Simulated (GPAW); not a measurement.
# X-ray absorption near the Cu K edge of CuPd with and without a core hole

CuPd (space group Pm3̄m, No. 221); a = 2.988 Å. Nearest to the absorbing atom are eight Pd at 2.59 Å and six Cu at 2.99 Å. GPAW gave the spectrum, with LDA and dipole transitions into the empty bands. Each line is drawn as a Gaussian of 1.55 eV full width that widens to 3.5 eV at 25 eV.

Both curves are for the same site and scaled to the same mean over the first 20 eV, so a change of the whole doesn't show. Each counts energy from its own Fermi level.

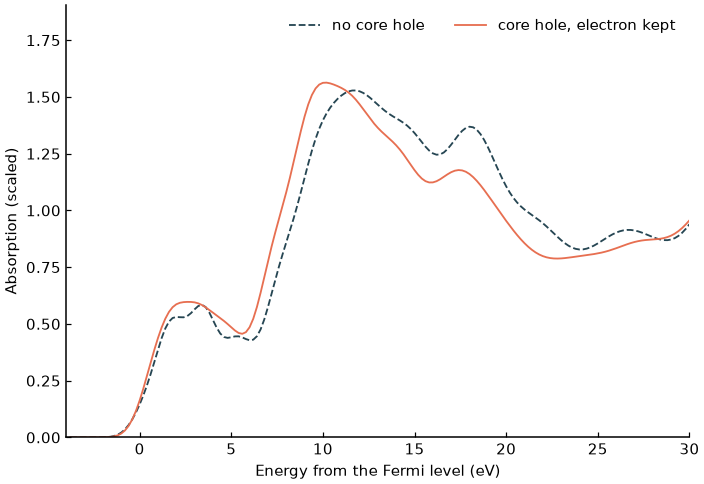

Point by point the curves differ by up to 17 % of the greatest height. The holes repeat every 6.7 Å, close enough that they may still act on each other.

Unless a measurement is named, the values are calculated.

What the underlying runs cost (GPAW, LDA, CuPd, cutoff 430 eV), all on 4 MPI ranks of Arm Neoverse V2, shared host:

| run | atoms | k-mesh | spectrum's k-mesh | empty bands | core hole | wall time |
| --- | --- | --- | --- | --- | --- | --- |
| SCF | 2 | 8×8×8 | – | – | – | 5.3 s |
| core-level spectrum | 2 | 11×11×11 | 9×9×9 | 24 | – | 9.5 s |
| core-level spectrum | 18 | 4×4×4 | 5×5×5 | 190 | XCH | 7 min |
